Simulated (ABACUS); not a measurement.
**Band-structure run of PtSe2 (part 1 of 2)**

PtSe2 (P-3m1, 3 atoms in the cell), computed with Kohn-Sham DFT of a periodic cell, PBE, PseudoDojo NC SR 0.4.1 PBE standard, no spin polarisation (ABACUS 3.10.1).

The structure derives from an entry of the Crystallography Open Database.

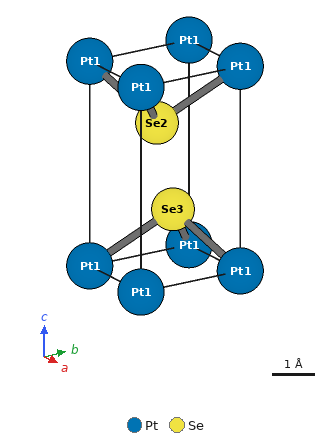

The structure (ball-and-stick view of the cell of the calculation, seen slightly off an axis; atoms are numbered from 1 in the order of the input). Near neighbours in the crystal (not all of them lie inside the picture): Pt has 6 Se at 2.49 Å; Se has 3 Pt at 2.49 Å.

## Input file
```python
"""ABACUS run from a structure file: ASE reads it, the script writes STRU, KPT and INPUT."""
import re
import subprocess
import spglib
from ase import Atoms
from ase.io import read
from ase.units import Bohr

atoms = read("PtSe2.cif")
cell, frac, numbers = spglib.standardize_cell((atoms.cell[:], atoms.get_scaled_positions(), atoms.numbers), to_primitive=True, symprec=1e-4)
atoms = Atoms(numbers=numbers, cell=cell, scaled_positions=frac, pbc=True)  # the primitive cell
atoms = atoms[(-atoms.numbers).argsort(kind="stable")]  # ABACUS lists atoms element by element
pseudo = {'Pt': 'Pt.upf', 'Se': 'Se.upf'}
orbital = {'Pt': 'Pt_confined-atom_7au_2s1p1d.orb', 'Se': 'Se_confined-atom_7au_1s1p1d.orb'}
magmoms = None
kmesh = [7, 7, 5]
params = {
    'suffix': 'PtSe2',
    'calculation': 'scf',
    'basis_type': 'lcao',
    'pseudo_dir': './',
    'orbital_dir': './',
    'symmetry': 1,
    'dft_functional': 'pbe',
    'ecutwfc': 100,
    'pseudo_rcut': 10,
    'nspin': 1,
    'nbands': 28,
    'ks_solver': 'genelpa',
    'smearing_method': 'fd',
    'smearing_sigma': 0.00367493,
    'scf_thr': 1e-07,
    'scf_nmax': 100,
    'mixing_type': 'broyden',
    'mixing_beta': 0.7,
    'cal_force': 1,
    'cal_stress': 1,
    'out_mul': 1,
    'out_chg': 1,
}

symbols = atoms.get_chemical_symbols()
elements = list(dict.fromkeys(symbols))
lines = ["ATOMIC_SPECIES"] + [f"{e} {atoms.get_masses()[symbols.index(e)]:.4f} {pseudo[e]}" for e in elements]
if orbital:
    lines += ["", "NUMERICAL_ORBITAL"] + [orbital[e] for e in elements]
lines += ["", "LATTICE_CONSTANT", f"{1 / Bohr:.10f}", "", "LATTICE_VECTORS"]
lines += [" ".join(f"{x:.10f}" for x in v) for v in atoms.cell]
lines += ["", "ATOMIC_POSITIONS", "Direct"]
for e in elements:
    lines += ["", e, "0.0", str(symbols.count(e))]
    for i, p in enumerate(atoms.get_scaled_positions(wrap=False)):
        if symbols[i] == e:
            mag = "" if magmoms is None else " mag " + " ".join(str(x) for x in (magmoms[i] if isinstance(magmoms[i], list) else [magmoms[i]]))
            lines.append(" ".join(f"{x:.10f}" for x in p) + " 1 1 1" + mag)
open("STRU", "w").write("\n".join(lines) + "\n")
open("KPT", "w").write("K_POINTS\n0\nGamma\n%d %d %d 0 0 0\n" % tuple(kmesh))
open("INPUT", "w").write("INPUT_PARAMETERS\n" + "".join(f"{k:<20s}{v}\n" for k, v in params.items()))

done = subprocess.run(['mpirun', '-np', '4', 'abacus'])
if done.returncode:
    raise SystemExit(done.returncode)
log = open("OUT.PtSe2/running_scf.log").read()
print("final energy (eV):", re.findall(r"FINAL_ETOT_IS (\S+)", log))
```

## File PtSe2.cif
```
data_PtSe2
_cell_length_a 3.72400000
_cell_length_b 3.72400000
_cell_length_c 5.06200000
_cell_angle_alpha 90.00000000
_cell_angle_beta 90.00000000
_cell_angle_gamma 120.00000000
_space_group_name_H-M_alt 'P-3m1'
_space_group_name_Hall '-P 3 2"'
_space_group_IT_number 164
loop_
_space_group_symop_operation_xyz
'x,y,z'
'-x,-y,-z'
'-y,x-y,z'
'y,-x+y,-z'
'-x+y,-x,z'
'x-y,x,-z'
'y,x,-z'
'-y,-x,z'
'x-y,-y,-z'
'-x+y,y,z'
'-x,-x+y,-z'
'x,x-y,z'
loop_
_atom_site_label
_atom_site_type_symbol
_atom_site_symmetry_multiplicity
_atom_site_Wyckoff_symbol
_atom_site_fract_x
_atom_site_fract_y
_atom_site_fract_z
_atom_site_occupancy
Pt1 Pt 1 a 0.0000000000 0.0000000000 0.0000000000 1
Se1 Se 2 d 0.6666666667 0.3333333333 0.7500000000 1
```

## File INPUT
```
INPUT_PARAMETERS
suffix              PtSe2
calculation         scf
basis_type          lcao
pseudo_dir          ./
orbital_dir         ./
symmetry            1
dft_functional      pbe
ecutwfc             100
pseudo_rcut         10
nspin               1
nbands              28
ks_solver           genelpa
smearing_method     fd
smearing_sigma      0.00367493
scf_thr             1e-07
scf_nmax            100
mixing_type         broyden
mixing_beta         0.7
cal_force           1
cal_stress          1
out_mul             1
out_chg             1
```

## File STRU
```
ATOMIC_SPECIES
Pt 195.0840 Pt.upf
Se 78.9710 Se.upf

NUMERICAL_ORBITAL
Pt_confined-atom_7au_2s1p1d.orb
Se_confined-atom_7au_1s1p1d.orb

LATTICE_CONSTANT
1.8897261258

LATTICE_VECTORS
3.7240000000 0.0000000000 0.0000000000
-1.8620000000 3.2250786037 0.0000000000
0.0000000000 0.0000000000 5.0620000000

ATOMIC_POSITIONS
Direct

Pt
0.0
1
0.0000000000 0.0000000000 0.0000000000 1 1 1

Se
0.0
2
0.6666666667 0.3333333333 0.7500000000 1 1 1
0.3333333333 0.6666666667 0.2500000000 1 1 1
```

## File KPT
```
K_POINTS
0
Gamma
7 7 5 0 0 0
```

Machine: 4 threads of Intel Xeon @ 2.50GHz (Skylake/Cascade Lake), 16 GiB of memory available, shared host.

Launch command:
```bash
OMP_NUM_THREADS=1 python run_abacus.py > log
```

## Log
```
ABACUS v3.10.1

               Atomic-orbital Based Ab-initio Computation at UStc

 ------------------------------------------------------------------------------------

 READING GENERAL INFORMATION
                           global_out_dir = OUT.PtSe2/
                           global_in_card = INPUT
                               pseudo_dir = ./
                              orbital_dir = ./
                                    DSIZE = 4
                                    GSIZE = 1

 READING UNITCELL INFORMATION
                                    ntype = 2
                  lattice constant (Bohr) = 1.88973
              lattice constant (Angstrom) = 1

 READING ATOM TYPE 1
                               atom label = Pt
                      L=0, number of zeta = 2
                      L=1, number of zeta = 1
                      L=2, number of zeta = 1
             number of atom for this type = 1

 READING ATOM TYPE 2
                               atom label = Se
                      L=0, number of zeta = 1
                      L=1, number of zeta = 1
                      L=2, number of zeta = 1
             number of atom for this type = 2

                        TOTAL ATOM NUMBER = 3
DIRECT COORDINATES
    atom                   x                   y                   z     mag                  vx                  vy                  vz
taud_Pt1            0.0000000000        0.0000000000        0.0000000000  0.0000        0.0000000000        0.0000000000        0.0000000000
taud_Se1            0.6666666667        0.3333333333        0.7500000000  0.0000        0.0000000000        0.0000000000        0.0000000000
taud_Se2            0.3333333333        0.6666666667        0.2500000000  0.0000        0.0000000000        0.0000000000        0.0000000000

                          Volume (Bohr^3) = 410.269
                             Volume (A^3) = 60.7955

 Lattice vectors: (Cartesian coordinate: in unit of a_0)
               +3.724                  +0                  +0
               -1.862            +3.22508                  +0
                   +0                  +0              +5.062
 Reciprocal vectors: (Cartesian coordinate: in unit of 2 pi/a_0)
            +0.268528           +0.155035                  -0
                   -0            +0.31007                  -0
                   +0                  -0            +0.19755
 The esolver type has been set to : ksdft_lcao

                PAO radial cut off (Bohr) = 10

 Read in pseudopotential file is Pt.upf
                     pseudopotential type = NC
          exchange-correlation functional = PBE
                 nonlocal core correction = 1
                        valence electrons = 18
                                     lmax = 3
                           number of zeta = 4
                     number of projectors = 8
                           L of projector = 0
                           L of projector = 0
                           L of projector = 1
                           L of projector = 1
                           L of projector = 2
                           L of projector = 2
                           L of projector = 3
                           L of projector = 3
                PAO radial cut off (Bohr) = 10

 Read in pseudopotential file is Se.upf
                     pseudopotential type = NC
          exchange-correlation functional = PBE
                 nonlocal core correction = 1
                        valence electrons = 16
                                     lmax = 2
                           number of zeta = 3
                     number of projectors = 6
                           L of projector = 0
                           L of projector = 0
                           L of projector = 1
                           L of projector = 1
                           L of projector = 2
                           L of projector = 2
     initial pseudo atomic orbital number = 28

 SETUP THE ELECTRONS NUMBER
            electron number of element Pt = 18
      total electron number of element Pt = 18
            electron number of element Se = 16
      total electron number of element Se = 32
            AUTOSET number of electrons:  = 50
                           occupied bands = 25
                                   NLOCAL = 28
                                   NBANDS = 28
                                   NBANDS = 28
                                   NLOCAL = 28

%%%%%%%%%%%%%%%%%%%%%%%%%%%%%%%%%%%%%%%%%%%%%%%%%%%%%%%%%%%%%%%%%%%%%%%%%%%%%%%%%%%%%%%%%%%%%%%%%%%%%%%%%%
 Warning: the number of valence electrons in pseudopotential > 10 for Pt: [Xe] 4f14 5d9 6s1
 Warning: the number of valence electrons in pseudopotential > 6 for Se: [Ar] 3d10 4s2 4p4
 Pseudopotentials with additional electrons can yield (more) accurate outcomes, but may be less efficient.
 If you're confident that your chosen pseudopotential is appropriate, you can safely ignore this warning.
%%%%%%%%%%%%%%%%%%%%%%%%%%%%%%%%%%%%%%%%%%%%%%%%%%%%%%%%%%%%%%%%%%%%%%%%%%%%%%%%%%%%%%%%%%%%%%%%%%%%%%%%%%

 SETUP THE PLANE WAVE BASIS
 energy cutoff for charge/potential (unit:Ry) = 400
            fft grid for charge/potential = [ 45, 45, 64 ]
                        fft grid division = [ 5, 5, 4 ]
        big fft grid for charge/potential = [ 9, 9, 16 ]
                                     nbxx = 324
                                     nrxx = 32400

 SETUP PLANE WAVES FOR CHARGE/POTENTIAL
                    number of plane waves = 55489
                         number of sticks = 1369

 PARALLEL PW FOR CHARGE/POTENTIAL
     PROC   COLUMNS(POT)             PW
        1            342          13872
        2            343          13875
        3            342          13870
        4            342          13872
 --------------- sum -------------------
        4           1369          55489
                            number of |g| = 2412
                                  max |g| = 36.1797
                                  min |g| = 0.0961434

----------- Double Check Mixing Parameters Begin ------------
mixing_type: broyden
mixing_beta: 0.7
mixing_gg0: 1
mixing_gg0_min: 0.1
mixing_ndim: 8
----------- Double Check Mixing Parameters End ------------

 LATTICE VECTORS: (CARTESIAN COORDINATE: IN UNIT OF A0)
               +3.724                  +0                  +0
               -1.862            +3.22508                  +0
                   +0                  +0              +5.062
                       right hand lattice = 1
                                   NORM_A = 3.724
                                   NORM_B = 3.724
                                   NORM_C = 5.062
                           ALPHA (DEGREE) = 90
                           BETA  (DEGREE) = 90
                           GAMMA (DEGREE) = 120

 The lattice vectors have been changed (STRU_SIMPLE.cif)

(for optimal symmetric configuration:)
                             BRAVAIS TYPE = 4
                     BRAVAIS LATTICE NAME = 04. Hexagonal cell
                                    ibrav = 4
                                    IBRAV = 4
                                  BRAVAIS = HEXAGONAL CELL
                       LATTICE CONSTANT A = 3.724
                                C/A RATIO = 1.35929
Original cell was already a primitive cell.
                        ROTATION MATRICES = 24
              PURE POINT GROUP OPERATIONS = 12
                   SPACE GROUP OPERATIONS = 12
                                       C2 = 3
                                       C3 = 2
                                       C4 = 0
                                       C6 = 0
                                       S1 = 3
                                       S3 = 0
                                       S4 = 0
                                       S6 = 2
                              POINT GROUP = D_3d
                                       C2 = 3
                                       C3 = 2
                                       C4 = 0
                                       C6 = 0
                                       S1 = 3
                                       S3 = 0
                                       S4 = 0
                                       S6 = 2
               POINT GROUP IN SPACE GROUP = D_3d

 SETUP K-POINTS
                                    nspin = 1
                   Input type of k points = Monkhorst-Pack(Gamma)
                                   nkstot = 245
                       right hand lattice = 1
(for reciprocal lattice: )
                             BRAVAIS TYPE = 4
                     BRAVAIS LATTICE NAME = 04. Hexagonal cell
                                    ibrav = 4
                       right hand lattice = 1
(for k-lattice: )
                             BRAVAIS TYPE = 4
                     BRAVAIS LATTICE NAME = 04. Hexagonal cell
                                    ibrav = 4
                       right hand lattice = 1
                        ROTATION MATRICES = 24
                               nkstot_ibz = 32
K-POINTS REDUCTION ACCORDING TO SYMMETRY
     IBZ    DIRECT_X    DIRECT_Y    DIRECT_Z  WEIGHT  ibz2bz
       1  0.00000000  0.00000000  0.00000000  0.0041       0
       2 -0.14285714  0.14285714  0.00000000  0.0245       1
       3 -0.28571429  0.28571429  0.00000000  0.0245       2
       4 -0.42857143  0.42857143  0.00000000  0.0245       3
       5 -0.14285714  0.28571429  0.00000000  0.0245       8
       6 -0.28571429  0.42857143  0.00000000  0.0490       9
       7  0.42857143  0.42857143  0.00000000  0.0245      10
       8  0.42857143  0.28571429  0.00000000  0.0245      16
       9  0.00000000  0.00000000  0.20000000  0.0082      49
      10 -0.14285714  0.14285714  0.20000000  0.0245      50
      11 -0.28571429  0.28571429  0.20000000  0.0245      51
      12 -0.42857143  0.42857143  0.20000000  0.0245      52
      13  0.42857143 -0.42857143  0.20000000  0.0245      53
      14  0.28571429 -0.28571429  0.20000000  0.0245      54
      15  0.14285714 -0.14285714  0.20000000  0.0245      55
      16 -0.14285714  0.28571429  0.20000000  0.0490      57
      17 -0.28571429  0.42857143  0.20000000  0.0490      58
      18  0.42857143  0.42857143  0.20000000  0.0490      59
      19  0.42857143 -0.28571429  0.20000000  0.0490      60
      20  0.42857143  0.28571429  0.20000000  0.0490      65
      21  0.00000000  0.00000000  0.40000000  0.0082      98
      22 -0.14285714  0.14285714  0.40000000  0.0245      99
      23 -0.28571429  0.28571429  0.40000000  0.0245     100
      24 -0.42857143  0.42857143  0.40000000  0.0245     101
      25  0.42857143 -0.42857143  0.40000000  0.0245     102
      26  0.28571429 -0.28571429  0.40000000  0.0245     103
      27  0.14285714 -0.14285714  0.40000000  0.0245     104
      28 -0.14285714  0.28571429  0.40000000  0.0490     106
      29 -0.28571429  0.42857143  0.40000000  0.0490     107
      30  0.42857143  0.42857143  0.40000000  0.0490     108
[... 2 further k points ...]

                               nkstot now = 32
[... K-POINTS DIRECT COORDINATES: 32 rows ...]

           k-point number in this process = 32
       minimum distributed K point number = 32
[... stars of the k points ...]

[... K-POINTS CARTESIAN COORDINATES: 32 rows ...]

[... K-POINTS DIRECT COORDINATES: 32 rows ...]

 SETUP PLANE WAVES FOR WAVE FUNCTIONS
     energy cutoff for wavefunc (unit:Ry) = 100
              fft grid for wave functions = [ 45, 45, 64 ]
                    number of plane waves = 8673
                         number of sticks = 397

 PARALLEL PW FOR WAVE FUNCTIONS
     PROC   COLUMNS(POT)             PW
        1             99           2169
        2            100           2170
        3             99           2167
        4             99           2167
 --------------- sum -------------------
        4            397           8673

 SET NONLOCAL PSEUDOPOTENTIAL PROJECTORS
 SET NONLOCAL PSEUDOPOTENTIAL PROJECTORS
 max number of nonlocal projetors among all species is 8

 -------------------------------------------
 SELF-CONSISTENT
 -------------------------------------------

 SETUP SEARCHING RADIUS FOR PROGRAM TO SEARCH ADJACENT ATOMS
                  longest orb rcut (Bohr) = 7
   longest nonlocal projector rcut (Bohr) = 1.94
                     search radius (Bohr) = 17.9
              searching radius is (Bohr)) = 17.9
         searching radius unit is (Bohr)) = 1.89
                         PeriodicBoundary = 1
                        Radius(unit:lat0) = 9.46
                                   glayer = [ 4, 4, 3 ]
                             glayer_minus = [ 3, 3, 2 ]

Find the coordinate range of the input atom(unit:lat0).
                                  min_tau = [ -16.8, -9.68, -10.1 ]
                                  max_tau = [ 18.6, 11.8, 13.9 ]
                                BoxNumber = [ 7, 7, 5 ]

 SETUP EXTENDED REAL SPACE GRID FOR GRID INTEGRATION
                          real space grid = [ 45, 45, 64 ]
                 big cell numbers in grid = [ 9, 9, 16 ]
             meshcell numbers in big cell = [ 5, 5, 4 ]
                        extended fft grid = [ 11, 11, 12 ]
                dimension of extened grid = [ 32, 32, 41 ]
                            UnitCellTotal = 75
              Atom number in sub-FFT-grid = 3
    Local orbitals number in sub-FFT-grid = 28
                                ParaV.nnr = 7134
                                 init_chg = atomic

 LCAO ALGORITHM --------------- ION=   1  ELEC=   1--------------------------------

 Density error is 0.0385521105636
----------------------------------------------------------
     Energy           Rydberg                 eV
----------------------------------------------------------
 E_KohnSham     -745.8142108679      -10147.3229171771
 E_Harris       -749.2064713109      -10193.4769883020
 E_Fermi        1.0634820133         14.4694151017
----------------------------------------------------------

 LCAO ALGORITHM --------------- ION=   1  ELEC=   2--------------------------------

 Density error is 0.0288582560824
----------------------------------------------------------
     Energy           Rydberg                 eV
----------------------------------------------------------
 E_KohnSham     -745.8859568016      -10148.2990706843
 E_Harris       -742.1778430967      -10097.8475954651
 E_Fermi        1.0328923396         14.0532212385
----------------------------------------------------------
```
